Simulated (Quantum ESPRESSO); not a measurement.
# InP (F-43m): zone-centre phonons

Which modes does InP (F-43m) have at the zone centre?

Main program and level: Quantum ESPRESSO 7.5; DFT LDA, scalar-relativistic, plane waves, PseudoDojo norm-conserving pseudopotentials.

The experiments to compare with:

“Effect of the Indentation Load on the Raman Spectra of the InP Crystal” (2022, pmc:9331096) reports for InP, zinc blende (B3), by confocal micro-Raman, 532 nm (undoped (001) wafer, vertical gradient freeze, not indented): Raman mode (TO) 306.9 ± 0.3 cm⁻¹ [TO mode is forbidden in backscattering from a (001) surface, so the line is weak].

The database entry behind the starting cell differs from later determinations by our own check (0.1 to 0.3 % short, probably kX units), so it need not match the best structure at ambient conditions.

## Step 1: The starting structure

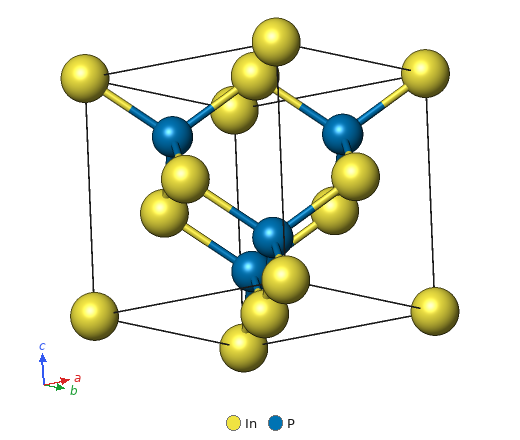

Start, viewed from a free direction; indium yellow, phosphorus blue. This picture shows the conventional cell, with its axes. Bonds to atoms that aren't drawn are left out. Some periodic images of atoms are drawn too.

## Step 2: A first look

A cheap run with smearing and empty bands tells whether the crystal has a gap, which decides between fixed occupations and smearing later on.

Input file probe.in:

```
&control
   calculation = 'scf'
   prefix = 'x'
   outdir = './tmp'
   pseudo_dir = './pseudo'
   tprnfor = .true.
   tstress = .true.
   verbosity = 'high'
/
&system
   ibrav = 0
   nat = 2
   ntyp = 2
   ecutwfc = 77.0
   occupations = 'smearing'
   smearing = 'gaussian'
   degauss = 0.01
/
&electrons
   conv_thr = 1.0d-07
   mixing_beta = 0.7
   electron_maxstep = 100
/
ATOMIC_SPECIES
 In    114.8180  In.upf
 P      30.9738  P.upf
CELL_PARAMETERS angstrom
    -2.930500000    0.000000000    2.930500000
     0.000000000    2.930500000    2.930500000
    -2.930500000    2.930500000    0.000000000
ATOMIC_POSITIONS crystal
 In     0.000000000   0.000000000   0.000000000
 P      0.250000000   0.250000000   0.250000000
K_POINTS automatic
 6 6 6 0 0 0
```

The run is started by

```
OMP_NUM_THREADS=1 mpirun -n 4 pw.x -nk 4 -in probe.in > probe.out
```

What it wrote:

```text
[banners, grids, parts of the stress and lines that vanish by symmetry left out]
Program PWSCF v.7.5
     Message from routine setup:
     using ibrav=0 with symmetry is DISCOURAGED, use correct ibrav instead
[...]
kinetic-energy cutoff     =      77.0000  Ry
     charge density cutoff     =     308.0000  Ry
     scf convergence threshold =      1.0E-07
[...]
Exchange-correlation= SLA  PW   NOGX NOGC
                           (   1   4   0   0   0   0   0)
[...]
24 Sym. Ops. (no inversion) found
[...]
(     0          1          0      )
                  (     0          0          1      )
[...]
(  0.0000000  1.0000000  0.0000000 )
                  ( -0.0000000 -0.0000000  1.0000000 )
[...]
(     1          0         -1      )
                  (     0          0         -1      )
[...]
(  0.0000000  1.0000000  0.0000000 )
[...]
(    -1          0          1      )
                  (    -1          0          0      )
[...]
( -0.0000000 -0.0000000  1.0000000 )
                  (  0.0000000 -1.0000000 -0.0000000 )
[...]
number of k points=    16  Gaussian smearing, width (Ry)=  0.0100
[...]
End of self-consistent calculation
[...]
the Fermi energy is     7.1494 ev
!    total energy              =    -146.43744945 Ry
[...]
convergence has been achieved in   6 iterations
[...]
atom    1 type  1   force =    -0.00000000    0.00000000    0.00000000
     atom    2 type  2   force =     0.00000000   -0.00000000   -0.00000000
[...]
Total force =     0.000000     Total SCF correction =     0.000000
[...]
total   stress  (Ry/bohr**3)                   (kbar)     P=      -13.92
[...]
XML data file, charge density, pseudopotentials, collected wavefunctions

   JOB DONE.
```

It took 3.8 s on 4 MPI ranks of Arm Neoverse V1, shared host.

This step gave:

- volume per atom: 25.17 Å³
- pressure: -1.392 GPa
- gap on the k-mesh: 0.4829 eV

A gap of 0.48 eV opens on this mesh, so the crystal is taken as an insulator; the start stands at -1.4 GPa.

## Step 3: Relaxing the cell and atoms

The relaxation runs at a cutoff a fifth above that of the response, since stress converges more slowly with the basis than frequencies do. Forces and stress are brought to rest with tight thresholds.

Input file relax.in:

```
&control
   calculation = 'vc-relax'
   prefix = 'x'
   outdir = './tmp'
   pseudo_dir = './pseudo'
   tprnfor = .true.
   tstress = .true.
   forc_conv_thr = 2.0d-05
   etot_conv_thr = 1.0d-07
   nstep = 40
/
&system
   ibrav = 0
   nat = 2
   ntyp = 2
   ecutwfc = 92
   occupations = 'fixed'
   nbnd = 11
/
&electrons
   conv_thr = 1.0d-11
   mixing_beta = 0.7
   electron_maxstep = 100
/
&ions
/
&cell
   press_conv_thr = 0.2
/
ATOMIC_SPECIES
 In    114.8180  In.upf
 P      30.9738  P.upf
CELL_PARAMETERS angstrom
    -2.930500000    0.000000000    2.930500000
     0.000000000    2.930500000    2.930500000
    -2.930500000    2.930500000    0.000000000
ATOMIC_POSITIONS crystal
 In     0.000000000   0.000000000   0.000000000
 P      0.250000000   0.250000000   0.250000000
K_POINTS automatic
 10 10 10 0 0 0
```

The run is started by

```
OMP_NUM_THREADS=1 mpirun -n 4 pw.x -nk 4 -in relax.in > relax.out
```

What it wrote:

```text
[banners, grids, parts of the stress and lines that vanish by symmetry left out]
[banner, memory and clock lines left out]
Program PWSCF v.7.5

[...]
kinetic-energy cutoff     =      92.0000  Ry
     charge density cutoff     =     368.0000  Ry
     scf convergence threshold =      1.0E-11
[...]
energy convergence thresh.=      1.0E-07
     force convergence thresh. =      2.0E-05
     press convergence thresh. =      2.0E-01
     Exchange-correlation= SLA  PW   NOGX NOGC
                           (   1   4   0   0   0   0   0)
[...]
24 Sym. Ops. (no inversion) found
[...]
number of k points=    47
[...]
End of self-consistent calculation
[...]
highest occupied, lowest unoccupied level (ev):     6.8814    7.3682
!    total energy              =    -146.43855060 Ry
[...]
convergence has been achieved in  11 iterations
[...]
atom    1 type  1   force =    -0.00000000   -0.00000000   -0.00000000
     atom    2 type  2   force =     0.00000000   -0.00000000    0.00000000
     Total force =     0.000000     Total SCF correction =     0.000000
[...]
total   stress  (Ry/bohr**3)                   (kbar)     P=      -13.42
[...]
number of bfgs steps    =   0
[...]
CELL_PARAMETERS (angstrom)
[...]
ATOMIC_POSITIONS (crystal)
In               0.0000000000       -0.0000000000       -0.0000000000
P                0.2500000000        0.2500000000        0.2500000000
[...]
New effective cutoffs (rho, wfc):  368.56   92.42
[...]
End of self-consistent calculation
[...]
highest occupied, lowest unoccupied level (ev):     6.9697    7.4940
!    total energy              =    -146.43872661 Ry
[...]
convergence has been achieved in   5 iterations
[...]
atom    1 type  1   force =     0.00000000    0.00000000    0.00000000
     atom    2 type  2   force =    -0.00000000    0.00000000    0.00000000
     Total force =     0.000000     Total SCF correction =     0.000000
[...]
total   stress  (Ry/bohr**3)                   (kbar)     P=       -8.89
[...]
number of bfgs steps    =   1
[...]
CELL_PARAMETERS (angstrom)
[...]
ATOMIC_POSITIONS (crystal)
In               0.0000000000        0.0000000000       -0.0000000000
P                0.2500000000        0.2500000000        0.2500000000
[...]
New effective cutoffs (rho, wfc):  371.10   93.06
[...]
End of self-consistent calculation
[...]
highest occupied, lowest unoccupied level (ev):     7.1038    7.6845
!    total energy              =    -146.43885330 Ry
[...]
convergence has been achieved in   8 iterations
[...]
atom    1 type  1   force =     0.00000000   -0.00000000    0.00000000
     atom    2 type  2   force =     0.00000000   -0.00000000    0.00000000
     Total force =     0.000000     Total SCF correction =     0.000000
[...]
total   stress  (Ry/bohr**3)                   (kbar)     P=       -1.82
[...]
number of bfgs steps    =   2
[...]
CELL_PARAMETERS (angstrom)
[...]
ATOMIC_POSITIONS (crystal)
[...]
New effective cutoffs (rho, wfc):  371.75   93.22
[...]
End of self-consistent calculation
[...]
highest occupied, lowest unoccupied level (ev):     7.1382    7.7334
!    total energy              =    -146.43885859 Ry
[...]
convergence has been achieved in   7 iterations
[...]
atom    1 type  1   force =    -0.00000000   -0.00000000    0.00000000
     atom    2 type  2   force =     0.00000000   -0.00000000    0.00000000
     Total force =     0.000000     Total SCF correction =     0.000000
[...]
total   stress  (Ry/bohr**3)                   (kbar)     P=        0.04
[...]
number of bfgs steps    =   3
[...]
small trust_radius: resetting bfgs history
[...]
CELL_PARAMETERS (angstrom)
[...]
ATOMIC_POSITIONS (crystal)
[...]
New effective cutoffs (rho, wfc):  371.74   93.22
[...]
End of self-consistent calculation
[...]
highest occupied, lowest unoccupied level (ev):     7.1380    7.7329
!    total energy              =    -146.43885859 Ry
[...]
convergence has been achieved in   3 iterations
[...]
atom    1 type  1   force =     0.00000000   -0.00000000    0.00000000
     atom    2 type  2   force =     0.00000000    0.00000000    0.00000000
     Total force =     0.000000     Total SCF correction =     0.000000
[...]
total   stress  (Ry/bohr**3)                   (kbar)     P=        0.03
[...]
bfgs converged in   5 scf cycles and   4 bfgs steps
[...]
End of BFGS Geometry Optimization
     Final enthalpy           =    -146.4388585874 Ry
     File ./tmp/x.bfgs deleted, as requested
[...]
CELL_PARAMETERS (angstrom)
[...]
ATOMIC_POSITIONS (crystal)
In               0.0000000000        0.0000000000       -0.0000000000
P                0.2500000000        0.2500000000        0.2500000000
[...]
Final scf calculation at the relaxed structure.
[...]
kinetic-energy cutoff     =      92.0000  Ry
     charge density cutoff     =     368.0000  Ry
     scf convergence threshold =      1.0E-13
[...]
press convergence thresh. =      2.0E-01
     Exchange-correlation= SLA  PW   NOGX NOGC
                           (   1   4   0   0   0   0   0)
[...]
24 Sym. Ops. (no inversion) found
[...]
number of k points=    47
[...]
c_bands:  1 eigenvalues not converged
     c_bands:  1 eigenvalues not converged
     c_bands:  1 eigenvalues not converged
[...]
End of self-consistent calculation
[...]
highest occupied, lowest unoccupied level (ev):     7.1380    7.7329
!    total energy              =    -146.43885703 Ry
[...]
convergence has been achieved in  13 iterations
[...]
atom    1 type  1   force =    -0.00000000   -0.00000000    0.00000000
     atom    2 type  2   force =     0.00000000    0.00000000    0.00000000
     Total force =     0.000000     Total SCF correction =     0.000000
[...]
total   stress  (Ry/bohr**3)                   (kbar)     P=        0.04
[...]
XML data file, charge density, pseudopotentials, collected wavefunctions
```

The job ended after 63 s (4 MPI ranks; 4.2 min of CPU time).

Step by step:

| step | energy less that of the first step (eV) | largest force (eV/Å) | pressure (GPa) | volume (Å³) |
| --- | --- | --- | --- | --- |
| 1 | 0.0000 | 0.0000 | -1.34 | 50.33 |
| 2 | -0.0024 | 0.0000 | -0.89 | 49.99 |
| 3 | -0.0041 | 0.0000 | -0.18 | 49.48 |
| 4 | -0.0042 | 0.0000 | 0.00 | 49.35 |
| 5 | -0.0042 | 0.0000 | 0.00 | 49.35 |
| 6 | -0.0042 | 0.0000 | 0.00 | 49.35 |

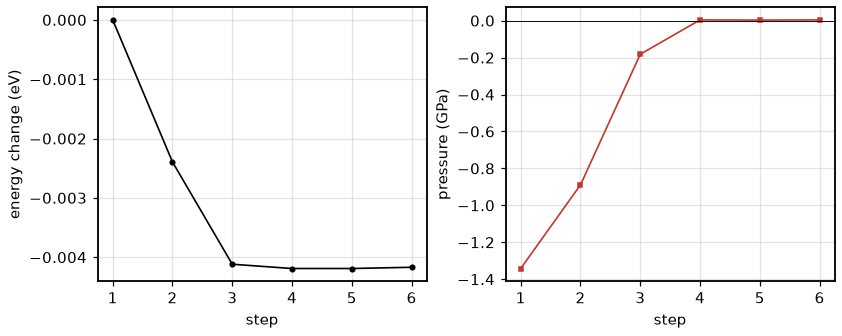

Energy and pressure along the relaxation.

| conventional cell, symmetrised | before | after | change |
| --- | --- | --- | --- |
| a (Å) | 5.861 | 5.823 | -0.7 % |
| b (Å) | 5.861 | 5.823 | -0.7 % |
| c (Å) | 5.861 | 5.823 | -0.7 % |
| volume (Å³/atom) | 25.17 | 24.67 | -2.0 % |

Final coordinates:

```
In P
1.0
    -2.91127    0.00000    2.91127
     0.00000    2.91127    2.91127
    -2.91127    2.91127    0.00000
In P
1 1
Direct
  0.00000 0.00000 0.00000
  0.25000 0.25000 0.25000
```

The last row of the table of steps is pw.x's closing run on a basis chosen anew for the final cell, so its energy can jump.

Read from the output:

| Item | Value |
| --- | --- |
| volume per atom | 24.67 Å³ |
| pressure | 0.004 GPa |
| gap on the k-mesh | 0.5949 eV |

The volume changes by -2.0 % from the cell with which this run began.

## Step 4: Self-consistent run for the response

Perturbation theory inherits every error of the wavefunctions, so the threshold is set near the limit of the arithmetic. With a gap, occupations are fixed, which also allows the response to an electric field.

Input file scf.in:

```
&control
   calculation = 'scf'
   prefix = 'x'
   outdir = './tmp'
   pseudo_dir = './pseudo'
   tprnfor = .true.
   tstress = .true.
/
&system
   ibrav = 0
   nat = 2
   ntyp = 2
   ecutwfc = 77.0
   occupations = 'fixed'
   nbnd = 11
/
&electrons
   conv_thr = 1.0d-12
   mixing_beta = 0.7
   electron_maxstep = 100
/
ATOMIC_SPECIES
 In    114.8180  In.upf
 P      30.9738  P.upf
CELL_PARAMETERS angstrom
    -2.911268272    0.000000000    2.911268272
     0.000000000    2.911268272    2.911268272
    -2.911268272    2.911268272    0.000000000
ATOMIC_POSITIONS crystal
 In     0.000000000   0.000000000   0.000000000
 P      0.250000000   0.250000000   0.250000000
K_POINTS automatic
 12 12 12 0 0 0
```

The run is started by

```
OMP_NUM_THREADS=1 mpirun -n 4 pw.x -nk 4 -in scf.in > scf.out
```

What it wrote:

```text
[banners, grids, parts of the stress and lines that vanish by symmetry left out]
[banner, memory and clock lines left out]
Program PWSCF v.7.5

[...]
kinetic-energy cutoff     =      77.0000  Ry
     charge density cutoff     =     308.0000  Ry
     scf convergence threshold =      1.0E-12
[...]
Exchange-correlation= SLA  PW   NOGX NOGC
                           (   1   4   0   0   0   0   0)
[...]
24 Sym. Ops. (no inversion) found
[...]
number of k points=    72
[...]
c_bands:  1 eigenvalues not converged
[...]
End of self-consistent calculation
[...]
highest occupied, lowest unoccupied level (ev):     7.1376    7.7328
!    total energy              =    -146.43886520 Ry
[...]
convergence has been achieved in  10 iterations
[...]
atom    1 type  1   force =     0.00000000    0.00000000    0.00000000
     atom    2 type  2   force =     0.00000000    0.00000000   -0.00000000
     Total force =     0.000000     Total SCF correction =     0.000000
[...]
total   stress  (Ry/bohr**3)                   (kbar)     P=        0.04
[...]
XML data file, charge density, pseudopotentials, collected wavefunctions
```

The job ended after 18 s (4 MPI ranks; 73 s of CPU time).

This step gave:

| Property | Result |
| --- | --- |
| gap on the k-mesh | 0.5952 eV |

The cell stands at 0.004 GPa, close enough for phonons.

(Part 1 of 2 ends here.)

[Host names and launcher messages were left out of these logs when they were recorded.]

[Logs are printed without paths, hosts, clocks, repeated set-up lines and the standing remarks that a program may print on its own settings, such as how far it seeks lower states.]

[Hosts, paths, dates, database ids (printed as entryN), source tags and the programs' standing remarks are cut or masked in the printed files.]
